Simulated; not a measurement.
# Fe3Se4: a trial structure relaxed

Aim: relax Fe3Se4 from this start, structure reported for this formula (C2/m, No. 12), and see where it ends.

Computed with an electronic-structure code (DFT PBE, scalar-relativistic, plane waves, PAW, unless a step's input says otherwise).

1 further run of the same task is left out (it didn't finish).

### 1 The structure to begin with

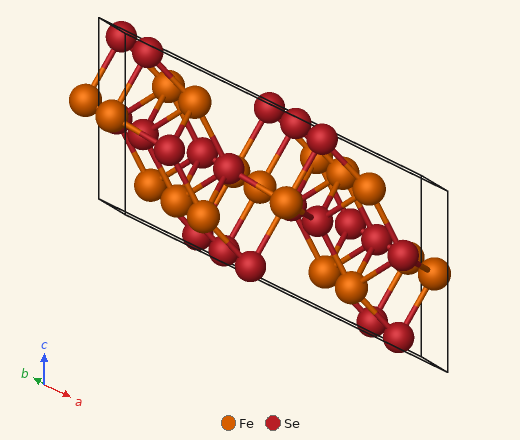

Start, viewed slightly off an axis; iron orange, selenium red. 1×2×1 cells are drawn. The cell drawn here is the conventional one.

Coordinates:

```
Fe Se
1.0
     6.35185   -1.77050    0.00000
     6.35185    1.77050    0.00000
    -2.85987    0.00000    5.51003
Fe Se
3 4
Direct
  0.75710 0.75710 0.80020
  0.24290 0.24290 0.19980
  0.50000 0.50000 0.50000
  0.61110 0.61110 0.94770
  0.38890 0.38890 0.05230
  0.13770 0.13770 0.47470
  0.86230 0.86230 0.52530
```

### 2 A first look at the start

The input, input.yaml:

```yaml
crystal:
  lattice:
    - [6.351846707, -1.7705, 0.0]
    - [6.351846707, 1.7705, 0.0]
    - [-2.8598733499, 0.0, 5.5100261726]
  atoms:
    - { symbol: Fe, position: [0.7571, 0.7571, 0.8002], spin: 4.0 }
    - { symbol: Fe, position: [0.2429, 0.2429, 0.1998], spin: 4.0 }
    - { symbol: Fe, position: [0.5, 0.5, 0.5], spin: 4.0 }
    - { symbol: Se, position: [0.6111, 0.6111, 0.9477] }
    - { symbol: Se, position: [0.3889, 0.3889, 0.0523] }
    - { symbol: Se, position: [0.1377, 0.1377, 0.4747] }
    - { symbol: Se, position: [0.8623, 0.8623, 0.5253] }
basis:
  ecutwfc: 420
kpoints:
  mp_grid: { grid: [6, 6, 4] }
hamiltonian:
  xc: pbe
scf:
  occupations: { method: gaussian, width: 0.1 }
  lower_state_search: "off"
output:
  forces: true
  stress: true
  eigenvalues: true
  populations: true
magnetization:
  spin_polarized: true
```

Launch:

```console
$ dft run input.yaml --threads 4 --pin off --max-ram 10240MiB --backend cpu --events-out ev --progress --plain --runs-dir out
```

Log:

```text
Warning: RAYON_NUM_THREADS=4 ignored (pool sized by the plan → 4); use --threads N
Engine: dft, x86_64-unknown-linux-gnu
Pseudopotentials: kind: paw
Pseudopotential: Fe, paw, valence charge 16, recommended cutoff 420 eV (normal), Fe.paw
Pseudopotential: Se, paw, valence charge 16, recommended cutoff 420 eV (normal), Se.paw
Functional definition: PBE
  parameter kappa = 0.804
  parameter beta = 0.06672455060314922
  exchange = pbe_x(kappa = kappa, mu = beta*pi^2/3)
  correlation = pbe_c(beta = beta)
Crystal: 7 atoms, lattice volume = 123.931 Å³
Basis set: ecut = 420 eV, 2397 PW (Γ), exchange–correlation on 90×90×90 points (8 copies of the dense FFT grid, shifted against one another)
Bands: 75, of which v1, the nominal top of the filled ones, is band 56 counted from 1 (55 counted from 0)
Symmetry: 4 space group operations
Space group: C2/m (ITA 12), of the structure as read, at distance tolerance 5.0e-5 Å
Magnetic group: BNS 12.58 (UNI 65), of the structure as read, at distance tolerance 5.0e-5 Å
k-points: 47 of 144
Non-local potential: Fe, projectors of the file, l = 0: 3, l = 1: 2, l = 2: 3, l = 3: 1
Non-local potential: Se, projectors of the file, l = 0: 2, l = 1: 2, l = 2: 3, l = 3: 1
PAW form: soft (Blöchl's): semilocal exchange-correlation on the pseudo side does not see the compensation charge
PAW one-centre angular grid: Fe, 590 points (default); XC on 64 Gauss nodes
PAW one-centre angular grid: Se, 590 points (default); XC on 64 Gauss nodes
Initial density: superposition of atomic densities (chi_scale 0.1, normalization cell, long waves kept (reshape's long-wave potential 0.03 eV rms))
Starting moments: Σ|m| = 12 μB on 3 of 7 sites
Initial wavefunctions: pseudopotential atomic-orbital guess
Functional: x = pbe(κ = 0.804, μ = 0.2195149727645171), c = pbe(β = 0.06672455060314922)
SCF iter   1: F=—  HF=-35324.317050 eV  |F-HF|=—  |Δ(HF+E_count)|=         —  Δρ=2.14e-1 (↑4.24e-2 ↓2.14e-1)  dr2=6.97e1  dr2_m=1.56e1  M=4.696 μB ∫|m|=5.706 μB  β_m=0.30  ethr=3.10e-3  ⟨swp⟩=5.0  Hψ=23317  notcnv=0  defer=66
preconditioner: auto → Kerker (q_TF=auto, 2.683 Å⁻¹)  [metal: Δε(μ)=0.013 eV  Ē_g=10.361 eV  σ=0.100 eV  W_gap=0.07  n_scr=38 (ndim 8)  ℏωp=23.1 eV  f_vac=0.010  D(μ)=6.20/eV (n_scr^D=56)]
spin=Collinear: Kerker preconditioning applied to the charge; magnetization (m = ρ↑ − ρ↓) channel mixes plain (no charge-response kernel on spin).
SCF iter   2: F=—  HF=-35320.206179 eV  |F-HF|=—  |Δ(HF+E_count)|=    4.11e0  Δρ=9.15e-2 (↑9.15e-2 ↓3.34e-2)  dr2=9.64e0  dr2_m=1.75e0  M=9.598 μB ∫|m|=9.795 μB  β_m=0.30  ethr=3.10e-3  ⟨swp⟩=3.6  Hψ=15077  notcnv=0  defer=1037
SCF iter   3: F=—  HF=-35318.742311 eV  |F-HF|=—  |Δ(HF+E_count)|=    1.46e0  Δρ=6.00e-2 (↑6.00e-2 ↓4.37e-2)  dr2=2.54e0  dr2_m=2.59e0  M=8.763 μB ∫|m|=9.092 μB  β_m=0.30  ethr=3.10e-3  ⟨swp⟩=3.0  Hψ=14817  notcnv=0  defer=864
Mixer restart at iter 3: flushing history
spin-set hold released at iteration 3 (the charge has settled, or the pull on large starting moments outlasts its swing): the magnetisation degrees of freedom join the quasi-Newton model from the next iteration; the mixer history was flushed
SCF iter   4: F=—  HF=-35318.965980 eV  |F-HF|=—  |Δ(HF+E_count)|=   2.24e-1  Δρ=7.02e-2 (↑4.88e-2 ↓7.02e-2)  dr2=6.14e0  dr2_m=3.15e0  M=7.687 μB ∫|m|=8.300 μB  β_m=0.61  ethr=2.27e-3  ⟨swp⟩=2.2  Hψ=8736  notcnv=0  defer=864
SCF iter   5: F=—  HF=-35321.823446 eV  |F-HF|=—  |Δ(HF+E_count)|=    2.86e0  Δρ=1.51e-1 (↑9.10e-2 ↓1.51e-1)  dr2=7.50e1  dr2_m=4.42e0  M=6.707 μB ∫|m|=7.196 μB  β_m=0.32  ethr=2.27e-3  ⟨swp⟩=3.2  Hψ=13512  notcnv=0  defer=904  recentre
SCF iter   6: F=—  HF=-35319.140520 eV  |F-HF|=—  |Δ(HF+E_count)|=    2.68e0  Δρ=4.00e-2 (↑4.00e-2 ↓2.44e-2)  dr2=1.93e0  dr2_m=7.23e-1  M=7.487 μB ∫|m|=8.040 μB  β_m=0.22  ethr=2.27e-3  ⟨swp⟩=3.0  Hψ=14284  notcnv=0  defer=928
SCF iter   7: F=—  HF=-35319.176859 eV  |F-HF|=—  |Δ(HF+E_count)|=   3.63e-2  Δρ=1.80e-2 (↑1.80e-2 ↓8.84e-3)  dr2=4.16e-1  dr2_m=9.29e-2  M=6.440 μB ∫|m|=7.064 μB  β_m=0.40  ethr=1.73e-3  ⟨swp⟩=2.2  Hψ=8565  notcnv=0  defer=923
SCF iter   8: F=—  HF=-35319.151770 eV  |F-HF|=—  |Δ(HF+E_count)|=   2.51e-2  Δρ=7.80e-3 (↑3.42e-3 ↓7.80e-3)  dr2=8.45e-2  dr2_m=1.99e-2  M=5.675 μB ∫|m|=6.267 μB  β_m=0.67  ethr=3.71e-4  ⟨swp⟩=2.5  Hψ=10557  notcnv=0  defer=921
SCF iter   9: F=—  HF=-35319.166738 eV  |F-HF|=—  |Δ(HF+E_count)|=   1.50e-2  Δρ=3.90e-3 (↑2.90e-3 ↓3.90e-3)  dr2=6.14e-2  dr2_m=3.98e-3  M=5.760 μB ∫|m|=6.327 μB  β_m=0.78  ethr=7.55e-5  ⟨swp⟩=2.0  Hψ=8588  notcnv=0  defer=971
SCF iter  10: F=—  HF=-35319.167048 eV  |F-HF|=—  |Δ(HF+E_count)|=   3.10e-4  Δρ=2.81e-3 (↑1.05e-3 ↓2.81e-3)  dr2=1.17e-2  dr2_m=2.88e-3  M=5.747 μB ∫|m|=6.293 μB  β_m=0.89  ethr=5.48e-5  ⟨swp⟩=1.0  Hψ=6483  notcnv=0  defer=971
SCF iter  11: F=—  HF=-35319.167981 eV  |F-HF|=—  |Δ(HF+E_count)|=   9.33e-4  Δρ=2.01e-3 (↑4.97e-4 ↓2.01e-3)  dr2=4.22e-3  dr2_m=1.47e-3  M=5.770 μB ∫|m|=6.304 μB  β_m=0.93  ethr=1.04e-5  ⟨swp⟩=2.0  Hψ=7594  notcnv=0  defer=971
SCF iter  12: F=—  HF=-35319.168272 eV  |F-HF|=—  |Δ(HF+E_count)|=   2.91e-4  Δρ=7.46e-4 (↑6.37e-4 ↓7.46e-4)  dr2=1.97e-4  dr2_m=4.84e-4  M=5.785 μB ∫|m|=6.318 μB  β_m=0.96  ethr=3.77e-6  ⟨swp⟩=1.7  Hψ=6944  notcnv=0  defer=971
SCF iter  13: F=—  HF=-35319.168453 eV  |F-HF|=—  |Δ(HF+E_count)|=   1.81e-4  Δρ=5.79e-4 (↑4.31e-4 ↓5.79e-4)  dr2=9.11e-5  dr2_m=2.78e-4  M=5.794 μB ∫|m|=6.330 μB  β_m=0.98  ethr=1.76e-7  ⟨swp⟩=2.0  Hψ=10295  notcnv=0  defer=971
SCF iter  14: F=—  HF=-35319.168577 eV  |F-HF|=—  |Δ(HF+E_count)|=   1.24e-4  Δρ=4.94e-4 (↑2.14e-4 ↓4.94e-4)  dr2=2.95e-4  dr2_m=1.02e-4  M=5.811 μB ∫|m|=6.351 μB  β_m=0.99  ethr=8.13e-8  ⟨swp⟩=2.0  Hψ=10848  notcnv=0  defer=971
SCF iter  15: F=—  HF=-35319.168609 eV  |F-HF|=—  |Δ(HF+E_count)|=   3.19e-5  Δρ=3.00e-4 (↑3.00e-4 ↓2.26e-4)  dr2=3.62e-4  dr2_m=4.20e-6  M=5.822 μB ∫|m|=6.361 μB  β_m=0.89  ethr=8.13e-8  ⟨swp⟩=2.1  Hψ=11286  notcnv=0  defer=971
SCF iter  16: F=—  HF=-35319.168596 eV  |F-HF|=—  |Δ(HF+E_count)|=   1.31e-5  Δρ=2.82e-4 (↑5.91e-5 ↓2.82e-4)  dr2=1.32e-4  dr2_m=2.37e-5  M=5.818 μB ∫|m|=6.359 μB  β_m=0.94  ethr=8.13e-8  ⟨swp⟩=2.0  Hψ=11017  notcnv=0  defer=971
SCF iter  17: F=—  HF=-35319.168617 eV  |F-HF|=—  |Δ(HF+E_count)|=   2.17e-5  Δρ=2.70e-4 (↑2.17e-4 ↓2.70e-4)  dr2=2.61e-4  dr2_m=5.56e-6  M=5.816 μB ∫|m|=6.357 μB  β_m=0.76  ethr=8.13e-8  ⟨swp⟩=2.0  Hψ=10712  notcnv=0  defer=971
SCF iter  18: F=—  HF=-35319.168608 eV  |F-HF|=—  |Δ(HF+E_count)|=   9.75e-6  Δρ=1.74e-4 (↑1.47e-4 ↓1.74e-4)  dr2=1.01e-4  dr2_m=3.48e-6  M=5.816 μB ∫|m|=6.357 μB  β_m=0.86  ethr=8.13e-8  ⟨swp⟩=1.3  Hψ=6077  notcnv=0  defer=971
SCF iter  19: F=—  HF=-35319.168603 eV  |F-HF|=—  |Δ(HF+E_count)|=   4.36e-6  Δρ=1.05e-4 (↑4.92e-5 ↓1.05e-4)  dr2=2.08e-5  dr2_m=2.16e-6  M=5.816 μB ∫|m|=6.356 μB  β_m=0.93  ethr=8.13e-8  ⟨swp⟩=1.5  Hψ=6138  notcnv=0  defer=971
SCF iter  20: F=—  HF=-35319.168600 eV  |F-HF|=—  |Δ(HF+E_count)|=   3.05e-6  Δρ=6.65e-5 (↑2.14e-5 ↓6.65e-5)  dr2=1.12e-5  dr2_m=6.34e-7  M=5.816 μB ∫|m|=6.356 μB  β_m=0.71  ethr=1.86e-8  ⟨swp⟩=2.0  Hψ=6442  notcnv=0  defer=971
SCF iter  21: F=—  HF=-35319.168600 eV  |F-HF|=—  |Δ(HF+E_count)|=   5.13e-7  Δρ=8.73e-6 (↑4.50e-6 ↓8.73e-6)  dr2=2.58e-7  dr2_m=1.18e-8  M=5.816 μB ∫|m|=6.356 μB  β_m=0.74  ethr=9.97e-9  ⟨swp⟩=1.3  Hψ=6098  notcnv=0  defer=971
iter 22 met the thresholds in force, and the SCF goes on: an eigenvalue changes by 1.01 meV, over its tolerance of 0.50 meV (output.eigenvalues, Limitations)
SCF iter  22: F=-35319.168600 eV  HF=-35319.168600 eV  |F-HF|=2.61e-8  |Δ(HF+E_count)|=   1.48e-9  Δρ=3.52e-6 (↑2.00e-6 ↓3.52e-6)  dr2=3.24e-8  dr2_m=3.82e-9  M=5.816 μB ∫|m|=6.356 μB  β_m=0.80  ethr=8.93e-11  ⟨swp⟩=10.3  Hψ=32445  notcnv=0
iter 23 met the thresholds in force, and the SCF goes on: an eigenvalue changes by 0.87 meV, over its tolerance of 0.50 meV (output.eigenvalues, Limitations)
SCF iter  23: F=-35319.168600 eV  HF=-35319.168600 eV  |F-HF|=4.22e-8  |Δ(HF+E_count)|=   2.11e-9  Δρ=3.81e-6 (↑1.50e-6 ↓3.81e-6)  dr2=4.77e-8  dr2_m=1.83e-9  M=5.816 μB ∫|m|=6.356 μB  β_m=1.00  ethr=2.90e-11  ⟨swp⟩=2.0  Hψ=18665  notcnv=0
Mixer restart at iter 23: flushing history
SCF iter  24: F=-35319.168566 eV  HF=-35319.168601 eV  |F-HF|=3.45e-5  |Δ(HF+E_count)|=   1.08e-6  Δρ=1.02e-4 (↑4.38e-5 ↓1.02e-4)  dr2=3.57e-5  dr2_m=1.06e-6  M=5.816 μB ∫|m|=6.356 μB  β_m=1.00  ethr=2.90e-11  ⟨swp⟩=3.0  Hψ=12199  notcnv=0  κ⁻¹=1.0e0(r=1)
SCF iter  25: F=-35319.168599 eV  HF=-35319.168600 eV  |F-HF|=5.09e-7  |Δ(HF+E_count)|=   1.04e-6  Δρ=1.17e-5 (↑6.77e-6 ↓1.17e-5)  dr2=5.31e-7  dr2_m=8.59e-9  M=5.816 μB ∫|m|=6.356 μB  β_m=1.00  ethr=2.90e-11  ⟨swp⟩=3.0  Hψ=11862  notcnv=0  κ⁻¹=3.3e-3(r=2)
SCF iter  26: F=-35319.168600 eV  HF=-35319.168600 eV  |F-HF|=1.06e-8  |Δ(HF+E_count)|=   3.94e-8  Δρ=1.87e-6 (↑1.16e-6 ↓1.87e-6)  dr2=1.15e-8  dr2_m=2.73e-10  M=5.816 μB ∫|m|=6.356 μB  ethr=2.90e-11  ⟨swp⟩=2.0  Hψ=19947  notcnv=0
SCF 1 converged in 26 iterations: F = -35319.168600 eV  dr2 = 1.15e-8
SCF converged after 26 iterations
an eigenvalue changed by more than its tolerance at an iteration that met the thresholds in force, so the SCF went on 2 times, its first undamped step at iteration 23: the last check found none over its tolerance
Magnetization: 5.8160 μB (58.9080 up, 53.0920 down)
Absolute magnetization: 6.3579 μB (∫|ρ↑−ρ↓|, with the PAW one-centre terms)
Spin contamination: 0.2179 ħ² per cell (⟨S²⟩ above its minimum at these occupations)
Per-site moments (μB) at R_I (Å): [(2.030412803112537, 0.9971330430769648), (2.0304128031125375, 0.9971330430769656), (1.7476377855235634, 1.0190051044314723), (-0.028599157427759238, 0.9971330430769648), (-0.02859915742775858, 0.9971330430769656), (-0.02658648931930254, 1.049447723716747), (-0.026586489319302138, 1.0494477237167474)]
Free energy (F): -35319.168600 eV
Harris-Foulkes:  -35319.168600 eV  (|F-HF|=1.06e-8)
Internal energy: -35319.135099 eV  (E = F + TS)
E sigma→0 (E₀):  -35319.151849 eV
Entropy (-TS):   -0.033501 eV (-4.786 meV/atom)
Fermi energy:    12.393286 eV
--- Per-component energies (eV) ---
  E_band       = -2245.280131
  E_kinetic    = 1517.770861
  E_local      = -16829.138264  (includes V_loc(G=0)·N_el)
  E_nonlocal   = -1711.795590
  E_hartree    = 7827.155537
  E_xc         = -766.041162
  E_vxc        = -842.490831  (∫ρ·V_xc dr)
  E_paw        = -11752.059422  (= ΣΔE_a)
  E_vpaw       = -33.930318  (= ΣTr[D̂ρ^β])
  E_aug_tail   = 0.000067  (compensation charges beyond the density's cutoff)
  E_ewald      = -13605.027127
  E_smearing   = -0.033501  (= −TS)
  E_closure    = 0.000000  (closes the sum)
  Σ components = -35319.168600   (vs F -35319.168600, Δ=0.00e0)
--- Forces (eV/Å), atoms counted from 1 ---
  atom   1  Fe     0.02087443     0.00000000     0.26407399
  atom   2  Fe    -0.02087443     0.00000000    -0.26407399
  atom   3  Fe     0.00000000     0.00000000     0.00000000
  atom   4  Se     0.35626743     0.00000000    -0.11880899
  atom   5  Se    -0.35626743     0.00000000     0.11880899
  atom   6  Se    -0.14275238     0.00000000     0.24213774
  atom   7  Se     0.14275238     0.00000000    -0.24213774
  max |Σ_I F_I| component: 0.00e0 eV/Å
--- Stress (GPa, compression-positive) ---
       -4.687079       0.000000      -0.029454
        0.000000      -5.798469       0.000000
       -0.029460       0.000000      -5.039225
  P = ⅓ Tr σ = -5.1749 GPa (-51.749 kbar)
--- Band table (eV; the first three rows and the last of 94) ---
  k-point 0 ↑: bands = ["-75.8972", "-75.8958", "-75.4599", "-42.1670", "-42.1613", "-41.9141", "-41.9100", "-41.8211", "-41.8140", "-41.6942", "-41.6158", "-41.3048", "-35.8762", "-35.8729", "-35.8727", "-35.8726", "-35.8583", "-35.8581", "-35.8533", "-35.8523", "-35.8512", "-35.8505", "-35.8496", "-35.8480", "-35.8464", "-35.8463", "-35.8362", "-35.8361", "-35.8334", "-35.8332", "-35.8306", "-35.8300", "-2.7459", "-0.9594", "-0.9037", "-0.7042", "5.4815", "5.8857", "6.2742", "8.1809", "8.2772", "8.5449", "8.5763", "9.0327", "9.2245", "9.6819", "9.9193", "10.0281", "10.2725", "10.3726", "10.3737", "10.4794", "10.6204", "11.1054", "11.8769", "11.8875", "12.0612", "12.1987", "12.2360", "12.8151", "13.2461", "13.7759", "13.7865", "16.4081", "16.4189", "17.0071", "17.0130", "18.8514", "19.3907", "20.1677", "20.2884", "22.2470", "22.2906", "22.9412", "23.0892"]
  k-point 1 ↑: bands = ["-75.8972", "-75.8958", "-75.4599", "-42.1670", "-42.1613", "-41.9143", "-41.9097", "-41.8215", "-41.8137", "-41.6942", "-41.6158", "-41.3048", "-35.8762", "-35.8729", "-35.8727", "-35.8726", "-35.8583", "-35.8581", "-35.8531", "-35.8521", "-35.8513", "-35.8507", "-35.8496", "-35.8480", "-35.8466", "-35.8463", "-35.8362", "-35.8361", "-35.8334", "-35.8332", "-35.8305", "-35.8300", "-2.5403", "-1.2899", "-0.9517", "-0.7212", "5.7539", "6.4328", "6.5831", "8.1805", "8.2934", "8.6369", "8.6398", "8.7807", "9.2097", "9.5431", "9.7482", "9.8705", "9.9056", "10.3512", "10.4316", "10.5006", "10.6161", "10.7195", "11.4073", "11.4564", "11.9744", "12.2240", "12.2660", "12.9006", "13.1089", "13.7396", "13.8387", "16.4715", "17.2187", "17.9480", "18.1495", "19.0084", "19.8635", "20.0566", "20.5888", "20.7021", "21.2494", "21.7111", "22.7265"]
  k-point 2 ↑: bands = ["-75.8972", "-75.8959", "-75.4599", "-42.1670", "-42.1614", "-41.9145", "-41.9095", "-41.8218", "-41.8134", "-41.6943", "-41.6158", "-41.3048", "-35.8762", "-35.8729", "-35.8727", "-35.8726", "-35.8582", "-35.8581", "-35.8528", "-35.8519", "-35.8515", "-35.8510", "-35.8496", "-35.8479", "-35.8468", "-35.8462", "-35.8362", "-35.8361", "-35.8334", "-35.8332", "-35.8303", "-35.8302", "-2.0691", "-1.8773", "-0.9989", "-0.7383", "6.2628", "6.8280", "7.3043", "7.9539", "8.3052", "8.3131", "8.7301", "8.7665", "8.8209", "9.0738", "9.5941", "9.8181", "10.0460", "10.2812", "10.3494", "10.4331", "10.5099", "10.8985", "10.9320", "11.3181", "11.7176", "12.2011", "12.3732", "12.4166", "13.2822", "13.7993", "13.9881", "17.4629", "17.6574", "17.8577", "18.6458", "19.3134", "20.2295", "20.2442", "20.2847", "20.7323", "21.7948", "21.8073", "21.9167"]
  k-point 46 ↓: bands = ["-73.5713", "-73.5699", "-73.4652", "-39.7224", "-39.7209", "-39.7195", "-39.7145", "-39.6441", "-39.6364", "-39.6232", "-39.6157", "-39.5177", "-35.8773", "-35.8763", "-35.8756", "-35.8754", "-35.8564", "-35.8563", "-35.8555", "-35.8538", "-35.8521", "-35.8520", "-35.8516", "-35.8510", "-35.8478", "-35.8474", "-35.8418", "-35.8416", "-35.8335", "-35.8334", "-35.8328", "-35.8326", "-1.9601", "-1.9110", "-1.1691", "-0.7629", "6.4599", "7.1474", "7.9388", "8.1797", "8.1958", "9.0651", "9.3342", "9.3365", "9.9960", "10.0218", "10.4713", "10.9175", "11.3459", "11.6573", "11.8982", "11.9064", "12.0140", "12.1834", "12.8886", "13.0656", "13.2968", "13.3361", "13.3954", "13.9502", "14.0822", "14.4512", "14.7942", "17.5288", "18.0302", "18.1605", "18.5559", "20.0352", "20.5963", "21.0050", "21.0445", "21.1349", "21.4277", "21.5738", "22.2528"]
--- Löwdin populations: 7 sites ---
  site symbol       q [e]    m [muB]
     0     Fe     15.4293     2.0747
     1     Fe     15.4293     2.0747
     2     Fe     15.4808     1.7943
     3     Se     16.2192    -0.0192
     4     Se     16.2192    -0.0192
     5     Se     16.3072    -0.0196
     6     Se     16.3072    -0.0196
  spilling = 0.005426 (of n_electrons = 112.000000)
```

Wall time 40 s (4 threads of Intel Xeon Platinum 8488C (Sapphire Rapids), shared host); peak memory 1 GiB.

Site by site:

| atom | moment in the atom's sphere (μB) | Löwdin electrons |
| --- | --- | --- |
| Fe1 | 2.03 | 15.43 |
| Fe2 | 2.03 | 15.43 |
| Fe3 | 1.75 | 15.48 |
| Se4 | -0.03 | 16.22 |
| Se5 | -0.03 | 16.22 |
| Se6 | -0.03 | 16.31 |
| Se7 | -0.03 | 16.31 |

The Löwdin counts miss 0.61 of the 112 electrons, which the atomic orbitals do not span, so they are no charges.

Read-out: pressure -5.2 GPa, largest force 0.38 eV/Å, gap on this mesh none (metal). With stress or forces this large, a rough relaxation on a coarse mesh goes ahead of the careful one.

(Continued in part 2 of 3.)
